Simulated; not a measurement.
**AlMgH₂+ (triplet): one geometry, many settings**

Aim: run AlMgH₂+ (triplet) at one geometry under a spread of methods and options, and see what each costs and gives.

Program: an electronic-structure code, Gaussian basis. Level of theory: the settings change from run to run. These are calculated values, not measurements.

21 further runs of the same task are left out: 1 for a mislabelled method, 9 that didn't finish, 11 set aside as unsound or not needed.

### Step 1. The system

The geometry is a PBE0/def2-TZVP stationary point (not a proven minimum) of the parent state, kept for this charge and spin.

4 atoms, charge 1, spin multiplicity 3.

Atoms are counted from 1 here; the program's logs count them from 0.

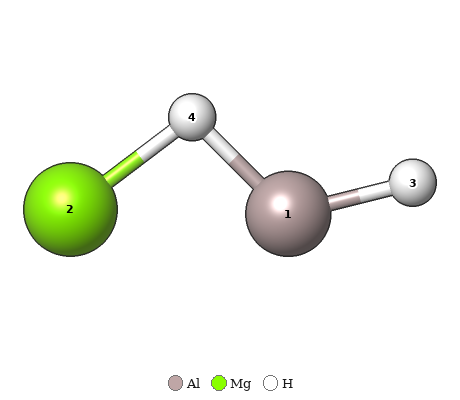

The geometry (aluminium light grey, magnesium green, hydrogen white); atoms are numbered from 1 in the order of the file.

### Step 2. CASSCF(4,6)/def2-SVP

The input, in.yaml:

```yaml
crystal:
  periodic: [false, false, false]
  atoms:
    - {symbol: Al, position_ang: [0.000000, 0.056189, 1.220938]}
    - {symbol: Mg, position_ang: [0.000000, -0.001415, -1.471349]}
    - {symbol: H, position_ang: [0.000000, -0.327222, 2.759073]}
    - {symbol: H, position_ang: [0.000000, -1.142799, 0.037065]}
basis:
  gaussian: {orbitals: def2-SVP}
total_charge: 1
magnetization: {spin_polarized: false, initial_magnetization: 2}
hamiltonian: {pseudopotentials: {relativity: none}}
correlation: {active_space: {window: {electrons: 4, orbitals: 6}}}
```

On the command line:

```console
$ dft run in.yaml --threads 1 --pin off --events-out ev --progress --plain --max-ram 2393MiB
```

The program printed:

```text
Functional definition: HF
  name "HF"
  cite "Fock, Z. Phys. 61, 126 (1930) doi:10.1007/BF01340294"
  parent pbe
  exchange = exact_x
  correlation = 0
407 factors; integrals over basis functions are off by at most 1.2e-3 eV
mean field evaluation 1: about -12032.9345 eV, gradient 7.6e0 eV
mean field evaluation 2: about -12032.9757 eV, gradient 7.7e0 eV
mean field evaluation 4: about -12034.0763 eV, gradient 9.2e-1 eV
mean field evaluation 8: about -12034.1015 eV, gradient 1.8e-1 eV
mean field evaluation 16: about -12033.9837 eV, gradient 1.3e0 eV
mean field -12034.10200075 eV, -442.2450915203 hartree, gradient 2.1e-6 eV, S^2 2.000000; 2 other end points of the search recorded, 0 dependent functions left out
reference -12034.10200075 eV, -442.2450915203 hartree; 14, 12 occupied and 32, 34 virtual orbitals, 407 factors
state -12034.79547086 eV, -442.2705760767 hartree
Total energy: -12034.79547086 eV, -442.2705760767 hartree
```

Wall time 1.4 s (1 thread of AMD EPYC 9R45, shared host).

From the report: 225 determinants; active occupations 1.96, 1.00, 1.00, 0.02, 0.01, 0.01.

### Step 3. CASSCF(6,7)/6-31G

Changes to in.yaml since step 2:

```diff
@@ -8,6 +8,6 @@
 basis:
-  gaussian: {orbitals: def2-SVP}
+  gaussian: {orbitals: 6-31G}
 total_charge: 1
 magnetization: {spin_polarized: false, initial_magnetization: 2}
-hamiltonian: {pseudopotentials: {relativity: none}}
-correlation: {active_space: {window: {electrons: 4, orbitals: 6}}}
+correlation: {active_space: {window: {electrons: 6, orbitals: 7}}}
+output: {forces: true}
```

Launched as before.

The program printed, cut to the lines that bear on the results:

```text
Functional definition: HF
  name "HF"
  cite "Fock, Z. Phys. 61, 126 (1930) doi:10.1007/BF01340294"
  parent pbe
[...]
334 factors; integrals over basis functions are off by at most 1.4e-4 eV
[...]
mean field -12036.74676280 eV, -442.3422847329 hartree, gradient 5.2e-6 eV, S^2 2.000000; 2 other end points of the search recorded, 0 dependent functions left out
reference -12036.74676280 eV, -442.3422847329 hartree; 14, 12 occupied and 16, 18 virtual orbitals, 334 factors
state -12037.72328329 eV, -442.3781711989 hartree
[...]
Total energy: -12037.72328329 eV, -442.3781711989 hartree
Atom 0 at     0.000000     0.056189     1.220938 Å, force     0.000000     0.234213     1.659274 eV/Å
Atom 1 at     0.000000    -0.001415    -1.471349 Å, force     0.000000     0.061466    -2.101204 eV/Å
Atom 2 at     0.000000    -0.327222     2.759073 Å, force     0.000000    -0.124378     0.312460 eV/Å
Atom 3 at     0.000000    -1.142799     0.037065 Å, force    -0.000000    -0.171301     0.129470 eV/Å
Dipole moment:    -0.000000     0.097604    -0.207900 e Å
```

Wall time 3.1 s (1 thread of AMD EPYC 9R45, shared host).

From the report: 1,225 determinants; active occupations 1.98, 1.96, 1.00, 1.00, 0.03, 0.02, 0.01.

### Step 4. NEVPT2(6,7)/6-31G

Changes to in.yaml since step 3:

```diff
@@ -11,3 +11,2 @@
 magnetization: {spin_polarized: false, initial_magnetization: 2}
-correlation: {active_space: {window: {electrons: 6, orbitals: 7}}}
-output: {forces: true}
+correlation: {method: sc_nevpt2, electrons: outside_noble_gas, active_space: {window: {electrons: 6, orbitals: 7}}}
```

Launched as before.

The program printed, cut to the lines that bear on the results:

```text
Functional definition: HF
  name "HF"
  cite "Fock, Z. Phys. 61, 126 (1930) doi:10.1007/BF01340294"
  parent pbe
[...]
334 factors; integrals over basis functions are off by at most 1.4e-4 eV
[...]
mean field -12036.74676280 eV, -442.3422847329 hartree, gradient 5.2e-6 eV, S^2 2.000000; 2 other end points of the search recorded, 0 dependent functions left out
reference -12036.74676280 eV, -442.3422847329 hartree; 14, 12 occupied and 16, 18 virtual orbitals, 334 factors
state -12037.72316382 eV, -442.3781668084 hartree
state -12037.72316382 eV, -442.3781668084 hartree; corrected -12037.99304056 eV, -442.3880845960 hartree
state -12037.71726403 eV, -442.3779499952 hartree
state -12037.71726403 eV, -442.3779499952 hartree; corrected -12037.99139173 eV, -442.3880240025 hartree
state -12037.72316382 eV, -442.3781668084 hartree; corrected -12037.99304056 eV, -442.3880845960 hartree
[...]
Total energy: -12037.99304056 eV, -442.3880845960 hartree
```

It took 3.6 s on 1 thread of AMD EPYC 9R45, shared host.

From the report: 1,225 determinants; active occupations 1.98, 1.96, 1.00, 1.00, 0.03, 0.02, 0.01.

### Step 5. CCSDT(Q)/B on UHF/6-31G

Changes to in.yaml since step 4:

```diff
@@ -10,3 +10,5 @@
 total_charge: 1
-magnetization: {spin_polarized: false, initial_magnetization: 2}
-correlation: {method: sc_nevpt2, electrons: outside_noble_gas, active_space: {window: {electrons: 6, orbitals: 7}}}
+magnetization: {spin_polarized: true, initial_magnetization: 2}
+correlation: {method: ccsdt_q_b, electrons: valence}
+scf: {omitted_lower_state_checks: [cluster_reference]}
+output: {forces: true}
```

Same command.

The program printed, cut to the lines that bear on the results:

```text
Functional definition: HF
  name "HF"
  cite "Fock, Z. Phys. 61, 126 (1930) doi:10.1007/BF01340294"
  parent pbe
[...]
606 factors; integrals over basis functions are off by at most 2.1e-7 eV
[...]
mean field -12036.77661453 eV, -442.3433817639 hartree, gradient 6.4e-6 eV, S^2 2.005362; 2 other end points of the search recorded, 0 dependent functions left out
6 core orbitals not correlated, not the lowest: weight in the atoms' cores, before any rotation towards them, 1.000 or more for the frozen orbitals, at most 0.000 for the correlated occupied ones
reference -12036.77661453 eV, -442.3433817639 hartree; 8, 6 occupied and 16, 18 virtual orbitals, 606 factors
second order -1.00918153 eV of doubles, -0.00000000 eV of singles
cycle   1  -1.27810588 eV  change   -2.7e-1 eV  update   5.4e-2
[...]
cycle  14  -1.48909683 eV  change    1.1e-6 eV  update   7.7e-7
perturbative correction -0.00052206 eV, -0.0000191852 hartree
[...]
Total energy: -12038.26623342 eV, -442.3981242482 hartree
Atom 0 at     0.000000     0.056189     1.220938 Å, force     0.000000     0.341604     1.636502 eV/Å
Atom 1 at     0.000000    -0.001415    -1.471349 Å, force    -0.000000     0.066315    -2.041909 eV/Å
Atom 2 at     0.000000    -0.327222     2.759073 Å, force    -0.000000    -0.135072     0.374183 eV/Å
Atom 3 at     0.000000    -1.142799     0.037065 Å, force    -0.000000    -0.272847     0.031224 eV/Å
Dipole moment:    -0.000000     0.094907    -0.206517 e Å
Checks for a lower state left out: cluster_reference
```

Wall time 44 s (1 thread of AMD EPYC 9R45, shared host); peak memory 0.9 GiB.

From the report: ⟨S²⟩ of the determinant 2.005 (pure triplet: 2.00); correlation -1.4896 eV; T1 0.012; largest double amplitude 0.03.

### Step 6. The runs in one table

Where basis and cores are those of an earlier FCI/6-31G run (-12038.1844 eV), and the state is the same kind, the miss against it is given.

```tsv
level	correlated	functions	energy (eV)	from FCI (meV)	time
CASSCF(4,6)/def2-SVP		46	-12034.7955		1.4 s
CASSCF(6,7)/6-31G		30	-12037.7233	461.1	3.1 s
NEVPT2(6,7)/6-31G	outside noble gas	30	-12037.9930	191.4	3.6 s
CCSDT(Q)/B on UHF/6-31G	valence	30	-12038.2662		44 s
```

### Step 7. Summary of results

```
quantity                          value
    runs                              4
quickest    CASSCF(4,6)/def2-SVP, 1.4 s
 slowest  CCSDT(Q)/B on UHF/6-31G, 44 s
```

**Reading.** Total energies in different bases, with other cores or another treatment of relativity can't be set against each other. CCSDT(Q)/B on UHF/6-31G took 33 times as long as CASSCF(4,6)/def2-SVP; the jobs differ in more than the method. Hartree-Fock, CASSCF and CASCI lack dynamic correlation by design.
